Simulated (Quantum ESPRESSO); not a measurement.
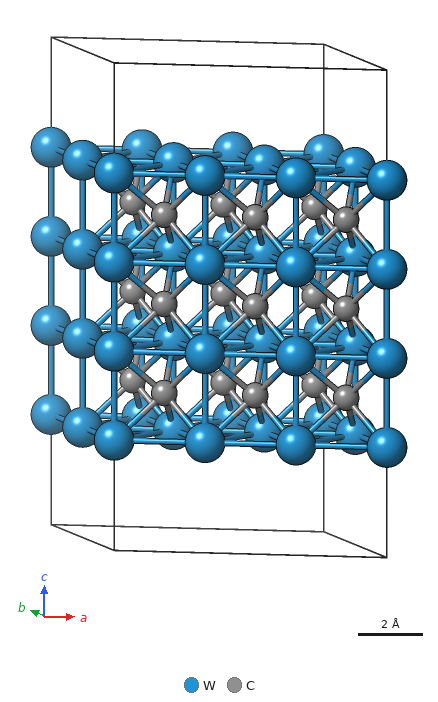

Figure 1. The structure as given in the input (ball-and-stick view of the 3 × 2 repeat of the cell, with the vacuum cut short, seen slightly off an axis). An atom can appear more than once, as a periodic image.

## Run report: W4C3, workfunction calculation (part 1 of 4)

The run: workfunction calculation of W4C3 (slab, 7 atoms in the cell). Method and program: Kohn-Sham DFT of a periodic cell, PBE, PseudoDojo 0.4.1 SR PBE standard, no spin polarisation (Quantum ESPRESSO 7.5).

The structure derives from an entry of the Crystallography Open Database.

Input:
```
&CONTROL
  calculation = 'scf'
  prefix = 'pwscf'
  outdir = './tmp'
  pseudo_dir = './pseudo'
  tprnfor = .true.
  disk_io = 'low'
  tefield = .true.
  dipfield = .true.
/
&SYSTEM
  ibrav = 0
  celldm(1) = 8
  nat = 7
  ntyp = 2
  ecutwfc = 82
  nbnd = 45
  occupations = 'smearing'
  smearing = 'fd'
  degauss = 0.00367493
  edir = 3
  emaxpos = 0.9787
  eopreg = 0.0426
  eamp = 0
/
&ELECTRONS
  conv_thr = 7d-09
  electron_maxstep = 150
  mixing_beta = 0.3
  mixing_mode = 'local-TF'
/
ATOMIC_SPECIES
W    183.8400 W.upf
C     12.0110 C.upf
CELL_PARAMETERS alat
  0.6851441672677   0.0000000000000   0.0000000000000
 -0.3425720836316   0.5933522541073   0.0000000000000
  0.0000000000000   0.0000000000000   5.5479996861357
ATOMIC_POSITIONS crystal
W      0.0000000000    0.0000000000    0.3193255844
C      0.6666666667    0.3333333334    0.3795503896
W      0.0000000000    0.0000000000    0.4397751948
C      0.6666666667    0.3333333334    0.5000000000
W      0.0000000000    0.0000000000    0.5602248052
C      0.6666666667    0.3333333334    0.6204496104
W      0.0000000000    0.0000000000    0.6806744156
K_POINTS automatic
11 11 1 0 0 0
```

File pp_density.in:
```
&INPUTPP
  prefix = 'pwscf'
  outdir = './tmp'
  filplot = 'density.dat'
  plot_num = 0
/
&PLOT
  nfile = 1
  filepp(1) = 'density.dat'
  iflag = 3
  output_format = 6
  fileout = 'density.cube'
/
```

File pp_potential.in:
```
&INPUTPP
  prefix = 'pwscf'
  outdir = './tmp'
  filplot = 'potential.dat'
  plot_num = 11
/
&PLOT
  nfile = 1
  filepp(1) = 'potential.dat'
  iflag = 3
  output_format = 6
  fileout = 'potential.cube'
/
```

File pp_elf.in:
```
&INPUTPP
  prefix = 'pwscf'
  outdir = './tmp'
  filplot = 'elf.dat'
  plot_num = 8
/
&PLOT
  nfile = 1
  filepp(1) = 'elf.dat'
  iflag = 3
  output_format = 6
  fileout = 'elf.cube'
/
```

Run on 2 threads of Arm Neoverse V1, 24 GiB of memory available, shared host.

Command:
```bash
OMP_NUM_THREADS=1 mpirun -n 2 pw.x -nk 2 -in pw.in > pw.out
OMP_NUM_THREADS=1 mpirun -n 1 pp.x -in pp_density.in > pp_density.out
OMP_NUM_THREADS=1 mpirun -n 1 pp.x -in pp_potential.in > pp_potential.out
OMP_NUM_THREADS=1 mpirun -n 1 pp.x -in pp_elf.in > pp_elf.out
```

The program's output:
```
This program is part of the open-source Quantum ESPRESSO suite
     for quantum simulation of materials; please cite
         "P. Giannozzi et al., J. Phys.:Condens. Matter 21 395502 (2009);
         "P. Giannozzi et al., J. Phys.:Condens. Matter 29 465901 (2017);
         "P. Giannozzi et al., J. Chem. Phys. 152 154105 (2020);
          URL
     in publications or presentations arising from this work. More details at

     Presently no symmetry can be used with electric field

     K-points division:     npool     =       2
     Subspace diagonalization in iterative solution of the eigenvalue problem:
     a serial algorithm will be used

     G-vector sticks info
     --------------------
     sticks:   dense  smooth     PW     G-vecs:    dense   smooth      PW
     Sum         673     673    211               115779   115779   20093

     Using Slab Decomposition

     bravais-lattice index     =            0
     lattice parameter (alat)  =       8.0000  a.u.
     unit-cell volume          =    1154.7845 (a.u.)^3
     number of atoms/cell      =            7
     number of atomic types    =            2
     number of electrons       =        68.00
     number of Kohn-Sham states=           45
     kinetic-energy cutoff     =      82.0000  Ry
     charge density cutoff     =     328.0000  Ry
     scf convergence threshold =      7.0E-09
     mixing beta               =       0.3000
     number of iterations used =            8  local-TF  mixing
     Exchange-correlation= PBE
                           (   1   4   3   4   0   0   0)

     celldm(1)=   8.000000  celldm(2)=   0.000000  celldm(3)=   0.000000
     celldm(4)=   0.000000  celldm(5)=   0.000000  celldm(6)=   0.000000

     crystal axes: (cart. coord. in units of alat)
               a(1) = (   0.685144   0.000000   0.000000 )
               a(2) = (  -0.342572   0.593352   0.000000 )
               a(3) = (   0.000000   0.000000   5.548000 )

     reciprocal axes: (cart. coord. in units 2 pi/alat)
               b(1) = (  1.459547  0.842670 -0.000000 )
               b(2) = (  0.000000  1.685340  0.000000 )
               b(3) = (  0.000000 -0.000000  0.180245 )

     PseudoPot. # 1 for W  read from file:
     W.upf
     Pseudo is Norm-conserving + core correction, Zval = 14.0
     Generated using ONCVPSP code by D. R. Hamann
     Using radial grid of 1396 points,  8 beta functions with:
                l(1) =   0
                l(2) =   0
                l(3) =   1
                l(4) =   1
                l(5) =   2
                l(6) =   2
                l(7) =   3
                l(8) =   3

     PseudoPot. # 2 for C  read from file:
     C.upf
     Pseudo is Norm-conserving + core correction, Zval =  4.0
     Generated using ONCVPSP code by D. R. Hamann
     Using radial grid of 1248 points,  4 beta functions with:
                l(1) =   0
                l(2) =   0
                l(3) =   1
                l(4) =   1

     atomic species   valence    mass     pseudopotential
     W                14.00   183.84000     W ( 1.00)
     C                 4.00    12.01100     C ( 1.00)

     No symmetry found

   Cartesian axes

     site n.     atom                  positions (alat units)
         1        W      tau(   1) = (   0.0000000   0.0000000   1.7716182  )
         2        C      tau(   2) = (   0.3425721   0.1977841   2.1057454  )
         3        W      tau(   3) = (   0.0000000   0.0000000   2.4398726  )
         4        C      tau(   4) = (   0.3425721   0.1977841   2.7739998  )
         5        W      tau(   5) = (   0.0000000   0.0000000   3.1081270  )
         6        C      tau(   6) = (   0.3425721   0.1977841   3.4422542  )
         7        W      tau(   7) = (   0.0000000   0.0000000   3.7763814  )

     number of k points=    61  Fermi-Dirac smearing, width (Ry)=  0.0037
                       cart. coord. in units 2pi/alat
        k(    1) = (   0.0000000   0.0000000   0.0000000), wk =   0.0165289
        k(    2) = (   0.0000000   0.1532127   0.0000000), wk =   0.0330579
        k(    3) = (   0.0000000   0.3064254   0.0000000), wk =   0.0330579
        k(    4) = (   0.0000000   0.4596380   0.0000000), wk =   0.0330579
        k(    5) = (   0.0000000   0.6128507   0.0000000), wk =   0.0330579
        k(    6) = (   0.0000000   0.7660634   0.0000000), wk =   0.0330579
        k(    7) = (   0.1326861   0.0766063   0.0000000), wk =   0.0330579
        k(    8) = (   0.1326861   0.2298190   0.0000000), wk =   0.0330579
        k(    9) = (   0.1326861   0.3830317   0.0000000), wk =   0.0330579
        k(   10) = (   0.1326861   0.5362444   0.0000000), wk =   0.0330579
        k(   11) = (   0.1326861   0.6894571   0.0000000), wk =   0.0330579
        k(   12) = (   0.1326861   0.8426698   0.0000000), wk =   0.0330579
        k(   13) = (   0.1326861  -0.6894571   0.0000000), wk =   0.0330579
        k(   14) = (   0.1326861  -0.5362444   0.0000000), wk =   0.0330579
        k(   15) = (   0.1326861  -0.3830317   0.0000000), wk =   0.0330579
        k(   16) = (   0.1326861  -0.2298190   0.0000000), wk =   0.0330579
        k(   17) = (   0.1326861  -0.0766063   0.0000000), wk =   0.0330579
        k(   18) = (   0.2653722   0.1532127   0.0000000), wk =   0.0330579
        k(   19) = (   0.2653722   0.3064254   0.0000000), wk =   0.0330579
        k(   20) = (   0.2653722   0.4596380   0.0000000), wk =   0.0330579
        k(   21) = (   0.2653722   0.6128507   0.0000000), wk =   0.0330579
        k(   22) = (   0.2653722   0.7660634   0.0000000), wk =   0.0330579
        k(   23) = (   0.2653722   0.9192761   0.0000000), wk =   0.0330579
        k(   24) = (   0.2653722  -0.6128507   0.0000000), wk =   0.0330579
        k(   25) = (   0.2653722  -0.4596380   0.0000000), wk =   0.0330579
        k(   26) = (   0.2653722  -0.3064254   0.0000000), wk =   0.0330579
        k(   27) = (   0.2653722  -0.1532127   0.0000000), wk =   0.0330579
        k(   28) = (   0.2653722  -0.0000000   0.0000000), wk =   0.0330579
        k(   29) = (   0.3980582   0.2298190   0.0000000), wk =   0.0330579
        k(   30) = (   0.3980582   0.3830317   0.0000000), wk =   0.0330579
        k(   31) = (   0.3980582   0.5362444   0.0000000), wk =   0.0330579
        k(   32) = (   0.3980582   0.6894571   0.0000000), wk =   0.0330579
        k(   33) = (   0.3980582   0.8426698   0.0000000), wk =   0.0330579
        k(   34) = (   0.3980582   0.9958824   0.0000000), wk =   0.0330579
        k(   35) = (   0.3980582  -0.5362444   0.0000000), wk =   0.0330579
        k(   36) = (   0.3980582  -0.3830317   0.0000000), wk =   0.0330579
        k(   37) = (   0.3980582  -0.2298190   0.0000000), wk =   0.0330579
        k(   38) = (   0.3980582  -0.0766063   0.0000000), wk =   0.0330579
        k(   39) = (   0.3980582   0.0766063   0.0000000), wk =   0.0330579
        k(   40) = (   0.5307443   0.3064254   0.0000000), wk =   0.0330579
        k(   41) = (   0.5307443   0.4596380   0.0000000), wk =   0.0330579
        k(   42) = (   0.5307443   0.6128507   0.0000000), wk =   0.0330579
        k(   43) = (   0.5307443   0.7660634   0.0000000), wk =   0.0330579
        k(   44) = (   0.5307443   0.9192761   0.0000000), wk =   0.0330579
        k(   45) = (   0.5307443   1.0724888   0.0000000), wk =   0.0330579
        k(   46) = (   0.5307443  -0.4596380   0.0000000), wk =   0.0330579
        k(   47) = (   0.5307443  -0.3064254   0.0000000), wk =   0.0330579
        k(   48) = (   0.5307443  -0.1532127   0.0000000), wk =   0.0330579
        k(   49) = (   0.5307443  -0.0000000   0.0000000), wk =   0.0330579
        k(   50) = (   0.5307443   0.1532127   0.0000000), wk =   0.0330579
        k(   51) = (   0.6634304   0.3830317   0.0000000), wk =   0.0330579
        k(   52) = (   0.6634304   0.5362444   0.0000000), wk =   0.0330579
        k(   53) = (   0.6634304   0.6894571   0.0000000), wk =   0.0330579
        k(   54) = (   0.6634304   0.8426698   0.0000000), wk =   0.0330579
        k(   55) = (   0.6634304   0.9958824   0.0000000), wk =   0.0330579
        k(   56) = (   0.6634304   1.1490951   0.0000000), wk =   0.0330579
        k(   57) = (   0.6634304  -0.3830317   0.0000000), wk =   0.0330579
        k(   58) = (   0.6634304  -0.2298190   0.0000000), wk =   0.0330579
        k(   59) = (   0.6634304  -0.0766063   0.0000000), wk =   0.0330579
        k(   60) = (   0.6634304   0.0766063   0.0000000), wk =   0.0330579
        k(   61) = (   0.6634304   0.2298190   0.0000000), wk =   0.0330579

     Dense  grid:   115779 G-vectors     FFT dimensions: (  32,  32, 256)

     Initial potential from superposition of free atoms

     starting charge      67.9978, renormalised to      68.0000

     negative rho (up, down):  3.098E-05 0.000E+00

     Adding external electric field

     Computed dipole along edir(3) :
        Dipole               -0.0000 Ry au,         -0.0000 Debye
        Dipole field         -0.0000 Ry au,

        Potential amp.        0.0000 Ry
        Total length         42.4932 bohr

     Starting wfcs are   52 randomized atomic wfcs

     Self-consistent Calculation

     iteration #  1     ecut=    82.00 Ry     beta= 0.30
     Davidson diagonalization with overlap
     ethr =  1.00E-02,  avg # of iterations =  2.1

     Adding external electric field

     Computed dipole along edir(3) :
        Dipole                0.0000 Ry au,          0.0000 Debye
        Dipole field          0.0000 Ry au,

        Potential amp.       -0.0000 Ry
        Total length         42.4932 bohr

     total energy              =    -642.89071044 Ry
     estimated scf accuracy    <       2.46217916 Ry

     iteration #  2     ecut=    82.00 Ry     beta= 0.30
     Davidson diagonalization with overlap
     ethr =  3.62E-03,  avg # of iterations =  1.1

     Adding external electric field

     Computed dipole along edir(3) :
        Dipole                0.0001 Ry au,          0.0001 Debye
        Dipole field          0.0000 Ry au,

        Potential amp.       -0.0001 Ry
        Total length         42.4932 bohr

     total energy              =    -642.55041616 Ry
     estimated scf accuracy    <       1.33404515 Ry

     iteration #  3     ecut=    82.00 Ry     beta= 0.30
     Davidson diagonalization with overlap
     ethr =  1.96E-03,  avg # of iterations =  3.6

     Adding external electric field

     Computed dipole along edir(3) :
        Dipole                0.0000 Ry au,          0.0001 Debye
        Dipole field          0.0000 Ry au,

        Potential amp.       -0.0000 Ry
        Total length         42.4932 bohr

     total energy              =    -642.77939229 Ry
     estimated scf accuracy    <       0.17368394 Ry

     iteration #  4     ecut=    82.00 Ry     beta= 0.30
     Davidson diagonalization with overlap
     ethr =  2.55E-04,  avg # of iterations =  2.9

     Adding external electric field

     Computed dipole along edir(3) :
        Dipole                0.0001 Ry au,          0.0001 Debye
        Dipole field          0.0000 Ry au,

        Potential amp.       -0.0001 Ry
        Total length         42.4932 bohr

     total energy              =    -642.80523206 Ry
     estimated scf accuracy    <       0.11918171 Ry

     iteration #  5     ecut=    82.00 Ry     beta= 0.30
     Davidson diagonalization with overlap
     ethr =  1.75E-04,  avg # of iterations =  2.4

     Adding external electric field

     Computed dipole along edir(3) :
        Dipole                0.0001 Ry au,          0.0001 Debye
        Dipole field          0.0000 Ry au,

        Potential amp.       -0.0001 Ry
        Total length         42.4932 bohr

     total energy              =    -642.80296956 Ry
     estimated scf accuracy    <       0.04332886 Ry

     iteration #  6     ecut=    82.00 Ry     beta= 0.30
     Davidson diagonalization with overlap
     ethr =  6.37E-05,  avg # of iterations =  4.9

     Adding external electric field

     Computed dipole along edir(3) :
        Dipole                0.0000 Ry au,          0.0001 Debye
        Dipole field          0.0000 Ry au,

        Potential amp.       -0.0000 Ry
        Total length         42.4932 bohr

     total energy              =    -642.80510288 Ry
     estimated scf accuracy    <       0.00934135 Ry

     iteration #  7     ecut=    82.00 Ry     beta= 0.30
     Davidson diagonalization with overlap
     c_bands:  1 eigenvalues not converged
     ethr =  1.37E-05,  avg # of iterations =  8.2

     Adding external electric field

     Computed dipole along edir(3) :
        Dipole                0.0000 Ry au,          0.0001 Debye
        Dipole field          0.0000 Ry au,

        Potential amp.       -0.0000 Ry
        Total length         42.4932 bohr

     total energy              =    -642.80456385 Ry
     estimated scf accuracy    <       0.02813560 Ry

     iteration #  8     ecut=    82.00 Ry     beta= 0.30
     Davidson diagonalization with overlap
     ethr =  1.37E-05,  avg # of iterations =  2.4

     Adding external electric field

     Computed dipole along edir(3) :
        Dipole               -0.0000 Ry au,         -0.0000 Debye
        Dipole field         -0.0000 Ry au,

        Potential amp.        0.0000 Ry
        Total length         42.4932 bohr

     total energy              =    -642.80524698 Ry
     estimated scf accuracy    <       0.00558016 Ry

     iteration #  9     ecut=    82.00 Ry     beta= 0.30
     Davidson diagonalization with overlap
     ethr =  8.21E-06,  avg # of iterations =  2.7

     negative rho (up, down):  9.792E-07 0.000E+00

     Adding external electric field

     Computed dipole along edir(3) :
        Dipole               -0.0000 Ry au,         -0.0001 Debye
        Dipole field         -0.0000 Ry au,

        Potential amp.        0.0000 Ry
        Total length         42.4932 bohr

     total energy              =    -642.80513572 Ry
     estimated scf accuracy    <       0.00221460 Ry

     iteration # 10     ecut=    82.00 Ry     beta= 0.30
     Davidson diagonalization with overlap
     ethr =  3.26E-06,  avg # of iterations =  5.4

     negative rho (up, down):  2.477E-03 0.000E+00

     Adding external electric field

     Computed dipole along edir(3) :
        Dipole               -0.0000 Ry au,         -0.0001 Debye
        Dipole field         -0.0000 Ry au,

        Potential amp.        0.0000 Ry
        Total length         42.4932 bohr

     total energy              =    -642.80541490 Ry
     estimated scf accuracy    <       0.00164083 Ry

     iteration # 11     ecut=    82.00 Ry     beta= 0.30
     Davidson diagonalization with overlap
     c_bands:  1 eigenvalues not converged
     c_bands:  1 eigenvalues not converged
     ethr =  2.41E-06,  avg # of iterations =  7.2

     negative rho (up, down):  3.701E-03 0.000E+00

     Adding external electric field

     Computed dipole along edir(3) :
        Dipole               -0.0000 Ry au,         -0.0001 Debye
        Dipole field         -0.0000 Ry au,

        Potential amp.        0.0000 Ry
        Total length         42.4932 bohr

     total energy              =    -642.80505450 Ry
     estimated scf accuracy    <       0.01158523 Ry

     iteration # 12     ecut=    82.00 Ry     beta= 0.30
     Davidson diagonalization with overlap
     ethr =  2.41E-06,  avg # of iterations =  4.8

     negative rho (up, down):  8.065E-04 0.000E+00

     Adding external electric field

     Computed dipole along edir(3) :
        Dipole               -0.0000 Ry au,         -0.0000 Debye
        Dipole field         -0.0000 Ry au,

        Potential amp.        0.0000 Ry
        Total length         42.4932 bohr

     total energy              =    -642.80499641 Ry
     estimated scf accuracy    <       0.00188533 Ry

     iteration # 13     ecut=    82.00 Ry     beta= 0.30
     Davidson diagonalization with overlap
     ethr =  2.41E-06,  avg # of iterations =  5.5

     negative rho (up, down):  9.094E-04 0.000E+00

     Adding external electric field

     Computed dipole along edir(3) :
        Dipole                0.0000 Ry au,          0.0000 Debye
        Dipole field          0.0000 Ry au,

        Potential amp.       -0.0000 Ry
        Total length         42.4932 bohr

     total energy              =    -642.80553809 Ry
     estimated scf accuracy    <       0.00024163 Ry

     iteration # 14     ecut=    82.00 Ry     beta= 0.30
     Davidson diagonalization with overlap
     ethr =  3.55E-07,  avg # of iterations =  3.3

     negative rho (up, down):  1.416E-04 0.000E+00

     Adding external electric field

     Computed dipole along edir(3) :
        Dipole                0.0000 Ry au,          0.0000 Debye
        Dipole field          0.0000 Ry au,

        Potential amp.       -0.0000 Ry
        Total length         42.4932 bohr

     total energy              =    -642.80560305 Ry
     estimated scf accuracy    <       0.00004016 Ry

     iteration # 15     ecut=    82.00 Ry     beta= 0.30
     Davidson diagonalization with overlap
     ethr =  5.91E-08,  avg # of iterations =  4.1

     negative rho (up, down):  2.687E-05 0.000E+00

     Adding external electric field

     Computed dipole along edir(3) :
        Dipole                0.0000 Ry au,          0.0000 Debye
        Dipole field          0.0000 Ry au,

        Potential amp.       -0.0000 Ry
        Total length         42.4932 bohr

     total energy              =    -642.80562369 Ry
     estimated scf accuracy    <       0.00000975 Ry

     iteration # 16     ecut=    82.00 Ry     beta= 0.30
     Davidson diagonalization with overlap
     c_bands:  1 eigenvalues not converged
     ethr =  1.43E-08,  avg # of iterations =  2.5

     negative rho (up, down):  2.858E-05 0.000E+00

     Adding external electric field

     Computed dipole along edir(3) :
        Dipole                0.0000 Ry au,          0.0000 Debye
        Dipole field          0.0000 Ry au,

        Potential amp.       -0.0000 Ry
        Total length         42.4932 bohr
```

Cost: the Quantum ESPRESSO run behind this took 14 min (wall time) on 2 MPI ranks of Arm Neoverse V1. The machine was shared with other jobs.
